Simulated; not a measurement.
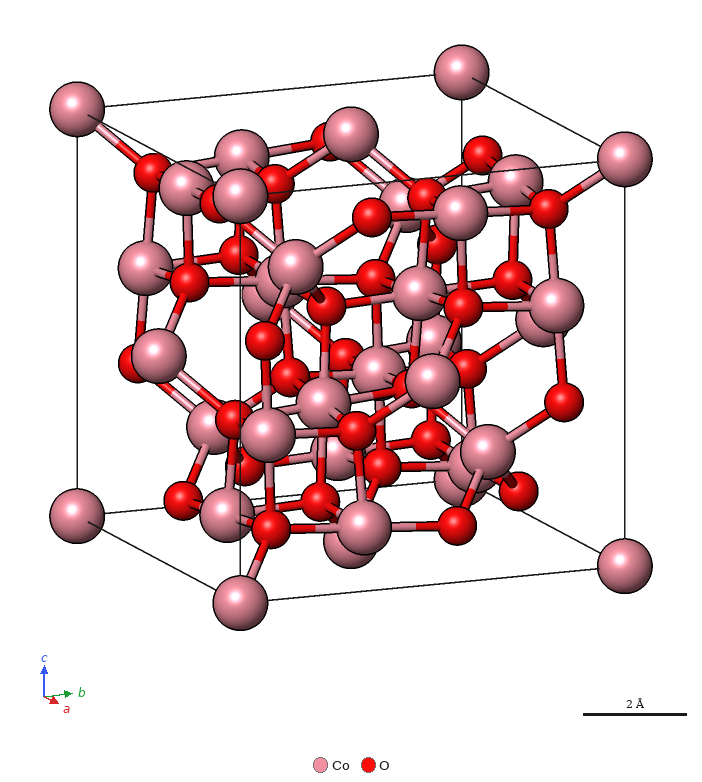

*The input geometry (ball-and-stick view of the cell 4 times as large as that of the calculation, set on its symmetry axes, seen slightly off an axis).*

Near neighbours in the crystal (not all of them lie inside the picture): Co has 6 O at 1.93 Å; Co has 4 O at 1.97 Å; O has 4 Co at 1.93 to 1.97 Å.

Single-point calculation, with input and output: Co3O4 (part 1 of 3)

- system: Co3O4 (Fd-3m, 14 atoms in the cell)
- method: DFT PBE+U, scalar-relativistic, plane waves, PAW, Ueff = 3.3 eV on Co d, spin-polarised

The structure derives from an entry of the Crystallography Open Database. Figures and captions count atoms from 1; the log counts them from 0 in places.

## Input file
```yaml
crystal:
  lattice:
    - [0.0, 4.0813903873, 4.0813903873]
    - [4.0813903873, 0.0, 4.0813903873]
    - [4.0813903873, 4.0813903873, 0.0]
  atoms:
    - { symbol: Co, position: [0.625, 0.625, 0.625], spin: 4.0 }
    - { symbol: Co, position: [0.125, 0.625, 0.625], spin: 4.0 }
    - { symbol: Co, position: [0.625, 0.625, 0.125], spin: 4.0 }
    - { symbol: Co, position: [0.625, 0.125, 0.625], spin: 4.0 }
    - { symbol: Co, position: [0.0, 0.0, 0.0], spin: -4.0 }
    - { symbol: Co, position: [0.25, 0.25, 0.25], spin: -4.0 }
    - { symbol: O, position: [0.3891126128, 0.3891126128, 0.3891126128] }
    - { symbol: O, position: [0.4173378385, 0.8608873872, 0.8608873872] }
    - { symbol: O, position: [0.3891126128, 0.3891126128, 0.8326621615] }
    - { symbol: O, position: [0.8608873872, 0.4173378385, 0.8608873872] }
    - { symbol: O, position: [0.8326621615, 0.3891126128, 0.3891126128] }
    - { symbol: O, position: [0.8608873872, 0.8608873872, 0.8608873872] }
    - { symbol: O, position: [0.3891126128, 0.8326621615, 0.3891126128] }
    - { symbol: O, position: [0.8608873872, 0.8608873872, 0.4173378385] }
basis:
  ecutwfc: 420
  ecutrho_ratio: 4
kpoints:
  mp_grid: { grid: [3, 3, 3] }
hamiltonian:
  xc: pbe
  hubbard: { sites: [{ species: Co, l: d, u_eff: 3.3 }] }
scf:
  occupations: { method: gaussian, width: 0.05 }
output:
  forces: true
  stress: true
  eigenvalues: true
  populations: true
  hubbard: { sites: [{ species: Co, l: d }] }
magnetization:
  spin_polarized: true
```

Run on 4 threads of Arm Neoverse V1, 24 GiB of memory available, shared host.

Launch command:
```bash
dft run input.yaml --threads 4 --pin off --max-ram 10240MiB --backend cpu --events-out ev --progress --plain --runs-dir out
```

## What the program printed
```
Warning: where an SCF of this run starts from atoms to list the orders of its open shells, Co (sites 0, 1, 2, 3, from 0) starts with 3.00 μB on its 3d shell, in the place of the 4.00 μB that the deck gives it: its open shells can hold no more by Hund's first rule. To start from spheres of the given moment, type scf.initial_density.shell_occupations: []
Warning: where an SCF of this run starts from atoms to list the orders of its open shells, Co (sites 4, 5, from 0) starts with -3.00 μB on its 3d shell, in the place of the -4.00 μB that the deck gives it: its open shells can hold no more by Hund's first rule. To start from spheres of the given moment, type scf.initial_density.shell_occupations: []
Co: projections on atomic orbitals take those of the free atom [Ne] 3s2 3p6 3d7 4s2, of charge +0.00 (hamiltonian.pseudopotentials.projection_atoms); the dataset's partial waves leave at most 1.4e-6 of an orbital's norm unspanned inside its sphere
O: projections on atomic orbitals take those of the free atom [He] 2s2 2p4, of charge +0.00 (hamiltonian.pseudopotentials.projection_atoms); the dataset's partial waves leave at most 1.9e-8 of an orbital's norm unspanned inside its sphere
Engine: dft, aarch64-unknown-linux-gnu
Pseudopotentials: kind: paw
Pseudopotential: Co, paw, valence charge 17, recommended cutoff 420 eV (normal), Co.paw
Pseudopotential: O, paw, valence charge 6, recommended cutoff 420 eV (normal), O.paw
Functional definition: PBE
  parameter kappa = 0.804
  parameter beta = 0.06672455060314922
  exchange = pbe_x(kappa = kappa, mu = beta*pi^2/3)
  correlation = pbe_c(beta = beta)
Crystal: 14 atoms, lattice volume = 135.974 Å³
Basis set: ecut = 420 eV, 2685 PW (Γ), exchange–correlation on 80×80×80 points (8 copies of the dense FFT grid, shifted against one another)
Bands: 105, of which v1, the nominal top of the filled ones, is band 75 counted from 1 (74 counted from 0)
Symmetry: 48 space group operations
Space group: Fd-3m (ITA 227), of the structure as read, at distance tolerance 5.1e-5 Å
Magnetic group: BNS 227.128 (UNI 1630), of the structure as read, at distance tolerance 5.1e-5 Å
k-points: 4 of 27
Non-local potential: Co, projectors of the file, l = 0: 3, l = 1: 2, l = 2: 3, l = 3: 1
Non-local potential: O, projectors of the file, l = 0: 2, l = 1: 2, l = 2: 1
PAW form: soft (Blöchl's): semilocal exchange-correlation on the pseudo side does not see the compensation charge
PAW one-centre angular grid: Co, 590 points (default); XC on 64 Gauss nodes
PAW one-centre angular grid: O, 110 points (default); XC on 64 Gauss nodes
Initial density: superposition of atomic densities (chi_scale 0.1, normalization cell, long waves kept (reshape's long-wave potential 0.04 eV rms))
Starting moments: Σ|m| = 24 μB on 6 of 14 sites
Initial wavefunctions: pseudopotential atomic-orbital guess
Functional: x = pbe(κ = 0.804, μ = 0.2195149727645171), c = pbe(β = 0.06672455060314922)
SCF iter   1: F=—  HF=-35276.115270 eV  |F-HF|=—  |Δ(HF+E_count)|=         —  Δρ=2.14e-1 (↑1.92e-1 ↓2.14e-1)  dr2=7.05e1  dr2_m=3.06e1  M=4.000 μB ∫|m|=12.306 μB  β_m=0.30  ethr=3.10e-3  ⟨swp⟩=5.9  Hψ=3025  notcnv=0  defer=2
preconditioner: auto → Kerker (q_TF=auto, 2.773 Å⁻¹)  [metal: Δε(μ)=0.065 eV  Ē_g=14.417 eV  σ=0.050 eV  W_gap=0.50  n_scr=58 (ndim 8)  ℏωp=32.2 eV  f_vac=0.000  D(μ)=11.57/eV (n_scr^D=136)]
spin=Collinear: Kerker preconditioning applied to the charge; magnetization (m = ρ↑ − ρ↓) channel mixes plain (no charge-response kernel on spin).
SCF iter   2: F=—  HF=-35273.294994 eV  |F-HF|=—  |Δ(HF+E_count)|=    2.82e0  Δρ=1.29e-1 (↑1.29e-1 ↓9.83e-2)  dr2=4.07e1  dr2_m=6.90e0  M=2.396 μB ∫|m|=17.907 μB  β_m=0.30  ethr=3.10e-3  ⟨swp⟩=3.0  Hψ=1699  notcnv=0  defer=168
SCF iter   3: F=—  HF=-35274.829979 eV  |F-HF|=—  |Δ(HF+E_count)|=    1.53e0  Δρ=1.77e-1 (↑1.77e-1 ↓7.60e-2)  dr2=4.52e1  dr2_m=1.07e1  M=8.944 μB ∫|m|=16.018 μB  β_m=0.30  ethr=3.10e-3  ⟨swp⟩=2.8  Hψ=1654  notcnv=0  defer=149
SCF iter   4: F=—  HF=-35274.900247 eV  |F-HF|=—  |Δ(HF+E_count)|=   7.03e-2  Δρ=6.32e-2 (↑6.32e-2 ↓3.94e-2)  dr2=5.79e0  dr2_m=1.49e0  M=6.416 μB ∫|m|=16.187 μB  β_m=0.30  ethr=3.10e-3  ⟨swp⟩=2.1  Hψ=1215  notcnv=0  defer=164
SCF iter   5: F=—  HF=-35277.122722 eV  |F-HF|=—  |Δ(HF+E_count)|=    2.22e0  Δρ=1.50e-1 (↑1.50e-1 ↓9.83e-2)  dr2=4.89e1  dr2_m=7.97e0  M=1.972 μB ∫|m|=17.422 μB  β_m=0.30  ethr=3.10e-3  ⟨swp⟩=2.2  Hψ=1284  notcnv=0  defer=161
SCF iter   6: F=—  HF=-35276.263259 eV  |F-HF|=—  |Δ(HF+E_count)|=   8.59e-1  Δρ=7.07e-2 (↑7.07e-2 ↓5.77e-2)  dr2=1.53e1  dr2_m=1.74e0  M=2.639 μB ∫|m|=16.620 μB  β_m=0.30  ethr=3.10e-3  ⟨swp⟩=2.1  Hψ=1083  notcnv=0  defer=155
SCF iter   7: F=—  HF=-35276.222731 eV  |F-HF|=—  |Δ(HF+E_count)|=   4.05e-2  Δρ=4.74e-2 (↑4.74e-2 ↓2.34e-2)  dr2=1.63e0  dr2_m=1.22e0  M=5.151 μB ∫|m|=15.966 μB  β_m=0.30  ethr=3.10e-3  ⟨swp⟩=2.1  Hψ=883  notcnv=0  defer=159
Mixer restart at iter 7: flushing history
spin-set hold released at iteration 7 (site moments contracting): the magnetisation degrees of freedom join the quasi-Newton model from the next iteration; the mixer history was flushed
SCF iter   8: F=—  HF=-35276.711660 eV  |F-HF|=—  |Δ(HF+E_count)|=   4.89e-1  Δρ=1.82e-2 (↑1.14e-2 ↓1.82e-2)  dr2=2.19e-1  dr2_m=2.22e-1  M=4.703 μB ∫|m|=16.196 μB  β_m=0.36  ethr=1.08e-3  ⟨swp⟩=2.0  Hψ=1125  notcnv=0  defer=163
SCF iter   9: F=—  HF=-35277.143381 eV  |F-HF|=—  |Δ(HF+E_count)|=   4.32e-1  Δρ=3.93e-2 (↑3.93e-2 ↓2.59e-2)  dr2=1.86e0  dr2_m=8.87e-1  M=5.933 μB ∫|m|=16.306 μB  β_m=0.22  ethr=1.46e-4  ⟨swp⟩=2.0  Hψ=1026  notcnv=0  defer=163  recentre
SCF iter  10: F=—  HF=-35277.250205 eV  |F-HF|=—  |Δ(HF+E_count)|=   1.07e-1  Δρ=2.44e-2 (↑2.44e-2 ↓1.79e-2)  dr2=4.72e-1  dr2_m=4.47e-1  M=5.938 μB ∫|m|=16.533 μB  β_m=0.16  ethr=1.46e-4  ⟨swp⟩=2.2  Hψ=1217  notcnv=0  defer=163
SCF iter  11: F=—  HF=-35277.432031 eV  |F-HF|=—  |Δ(HF+E_count)|=   1.82e-1  Δρ=1.43e-2 (↑9.06e-3 ↓1.43e-2)  dr2=1.29e-1  dr2_m=1.29e-1  M=6.008 μB ∫|m|=16.961 μB  β_m=0.28  ethr=1.46e-4  ⟨swp⟩=2.0  Hψ=1006  notcnv=0  defer=163
SCF iter  12: F=—  HF=-35277.865630 eV  |F-HF|=—  |Δ(HF+E_count)|=   4.34e-1  Δρ=1.75e-2 (↑1.05e-2 ↓1.75e-2)  dr2=6.27e-1  dr2_m=9.03e-2  M=6.850 μB ∫|m|=17.759 μB  β_m=0.39  ethr=8.60e-5  ⟨swp⟩=2.9  Hψ=1499  notcnv=0  defer=162
SCF iter  13: F=—  HF=-35277.868395 eV  |F-HF|=—  |Δ(HF+E_count)|=   2.76e-3  Δρ=2.19e-2 (↑1.63e-2 ↓2.19e-2)  dr2=8.04e-1  dr2_m=2.57e-1  M=6.998 μB ∫|m|=17.841 μB  β_m=0.69  ethr=8.60e-5  ⟨swp⟩=2.4  Hψ=1056  notcnv=0  defer=162
SCF iter  14: F=—  HF=-35277.851125 eV  |F-HF|=—  |Δ(HF+E_count)|=   1.73e-2  Δρ=4.77e-3 (↑4.77e-3 ↓3.21e-3)  dr2=4.51e-2  dr2_m=8.01e-3  M=6.851 μB ∫|m|=17.494 μB  β_m=0.76  ethr=8.60e-5  ⟨swp⟩=2.0  Hψ=1176  notcnv=0  defer=162
SCF iter  15: F=—  HF=-35277.845544 eV  |F-HF|=—  |Δ(HF+E_count)|=   5.58e-3  Δρ=2.54e-3 (↑2.54e-3 ↓2.39e-3)  dr2=3.01e-3  dr2_m=6.55e-3  M=6.829 μB ∫|m|=17.448 μB  β_m=0.88  ethr=3.01e-5  ⟨swp⟩=1.9  Hψ=1000  notcnv=0  defer=159
SCF iter  16: F=—  HF=-35277.849513 eV  |F-HF|=—  |Δ(HF+E_count)|=   3.97e-3  Δρ=2.53e-3 (↑2.53e-3 ↓2.09e-3)  dr2=1.25e-2  dr2_m=4.19e-3  M=6.889 μB ∫|m|=17.541 μB  β_m=0.88  ethr=2.00e-6  ⟨swp⟩=2.0  Hψ=1187  notcnv=0  defer=159
SCF iter  17: F=—  HF=-35277.849261 eV  |F-HF|=—  |Δ(HF+E_count)|=   2.53e-4  Δρ=2.62e-3 (↑2.50e-3 ↓2.62e-3)  dr2=1.44e-2  dr2_m=4.89e-3  M=6.890 μB ∫|m|=17.546 μB  β_m=0.68  ethr=2.00e-6  ⟨swp⟩=1.0  Hψ=680  notcnv=0  defer=159
SCF iter  18: F=—  HF=-35277.849352 eV  |F-HF|=—  |Δ(HF+E_count)|=   9.14e-5  Δρ=6.02e-4 (↑3.50e-4 ↓6.02e-4)  dr2=1.94e-4  dr2_m=2.45e-4  M=6.887 μB ∫|m|=17.508 μB  β_m=0.70  ethr=2.00e-6  ⟨swp⟩=2.0  Hψ=1053  notcnv=0  defer=159
SCF iter  19: F=—  HF=-35277.849380 eV  |F-HF|=—  |Δ(HF+E_count)|=   2.84e-5  Δρ=1.14e-4 (↑1.14e-4 ↓1.00e-4)  dr2=2.17e-5  dr2_m=6.43e-6  M=6.887 μB ∫|m|=17.510 μB  β_m=0.73  ethr=1.29e-7  ⟨swp⟩=2.0  Hψ=1112  notcnv=0  defer=159
SCF iter  20: F=—  HF=-35277.849381 eV  |F-HF|=—  |Δ(HF+E_count)|=   7.91e-7  Δρ=5.38e-5 (↑2.26e-5 ↓5.38e-5)  dr2=5.55e-6  dr2_m=9.62e-7  M=6.888 μB ∫|m|=17.511 μB  β_m=0.79  ethr=1.45e-8  ⟨swp⟩=2.1  Hψ=1090  notcnv=0  defer=159
SCF iter  21: F=—  HF=-35277.849382 eV  |F-HF|=—  |Δ(HF+E_count)|=   6.75e-7  Δρ=2.06e-5 (↑2.06e-5 ↓1.47e-5)  dr2=1.73e-6  dr2_m=1.33e-7  M=6.887 μB ∫|m|=17.510 μB  β_m=0.74  ethr=3.70e-9  ⟨swp⟩=2.1  Hψ=1060  notcnv=0  defer=159
iter 22 met the thresholds in force, and the SCF goes on: an eigenvalue changes by 0.60 meV, over its tolerance of 0.50 meV (output.eigenvalues, Limitations)
SCF iter  22: F=-35277.849382 eV  HF=-35277.849382 eV  |F-HF|=1.87e-8  |Δ(HF+E_count)|=   4.14e-8  Δρ=3.94e-6 (↑3.94e-6 ↓3.53e-6)  dr2=6.97e-8  dr2_m=3.99e-9  M=6.888 μB ∫|m|=17.510 μB  β_m=0.87  ethr=6.67e-11  ⟨swp⟩=9.9  Hψ=4452  notcnv=0
SCF iter  23: F=-35277.849382 eV  HF=-35277.849382 eV  |F-HF|=9.60e-10  |Δ(HF+E_count)|=   3.92e-8  Δρ=2.43e-6 (↑2.43e-6 ↓1.25e-6)  dr2=1.93e-8  dr2_m=8.34e-10  M=6.888 μB ∫|m|=17.510 μB  ethr=4.65e-11  ⟨swp⟩=2.0  Hψ=2199  notcnv=0
SCF 1 converged in 23 iterations: F = -35277.849382 eV  dr2 = 1.93e-8
  greatest PAW one-centre occupation: 1.003 electrons in one spin orbital (limit 2), on the Co atom at site 5 (counted from 0), in its partial waves of l = 1
Symmetry: 8 space group operations
k-points: 6 of 27
Initial density: read from a saved state, or passed on in memory by an earlier SCF of this step, an earlier step, the calling program or the single point that the run made first
Starting moments: Σ|m| = 24 μB on 6 of 14 sites; this step starts from the density that it was given
Initial wavefunctions: those read from a saved state, or passed on in memory by an earlier step or the calling program
iter 1 solved again at ethr=1.29e-11 eV; its pass at ethr=6.67e-7 eV (dr2=1.93e-8 eV) is discarded
```

The PBE+U single point behind this (14 atoms in its input) took 3.4 min (wall time) on 4 threads of Arm Neoverse V1. The machine was shared with other jobs. The program was a development build.
